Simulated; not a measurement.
# O vacancy in Li₂TeO₃: how the atoms around it move

An O vacancy in Li₂TeO₃, a crystal with space group C2/m: neutral, in a supercell of 47 atoms. The atoms were relaxed with PBEsol.

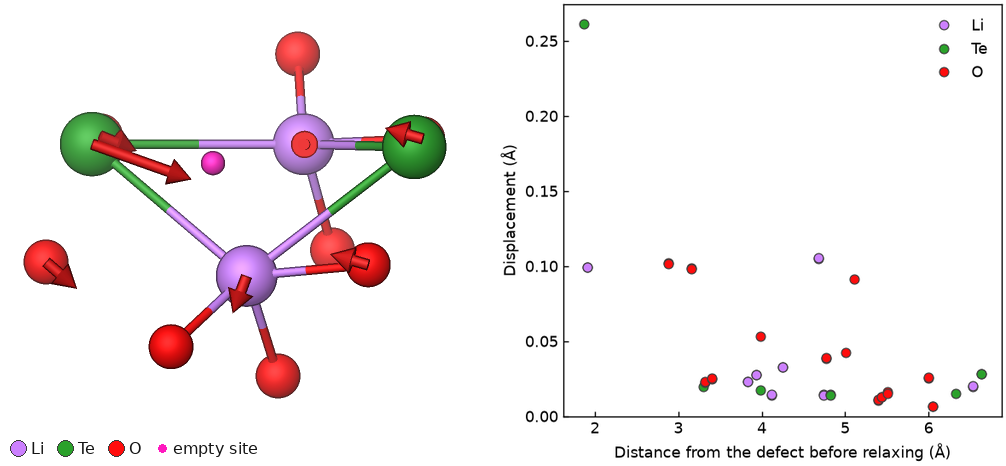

Left: the surroundings of the defect before relaxing, with arrows 6 times as long as the displacements. Right: how far each atom moves.

The nearest neighbours of the empty site are one Te and two Li. Some of them move toward it and others away: Te from 1.86 Å to 1.61 Å; Li from 1.91 Å to 1.98 Å. The largest displacement is 0.26 Å; beyond 5.1 Å, half the shortest distance between a defect and its periodic image, no atom moves by more than 0.03 Å.

Cost of the run (relaxation of atoms, PBEsol, Li16Te8O23, 47 atoms, k-mesh 1×1×1, cutoff 420 eV): 18 s of wall time on 4 threads of Intel Xeon 6975P-C (Granite Rapids), shared host.
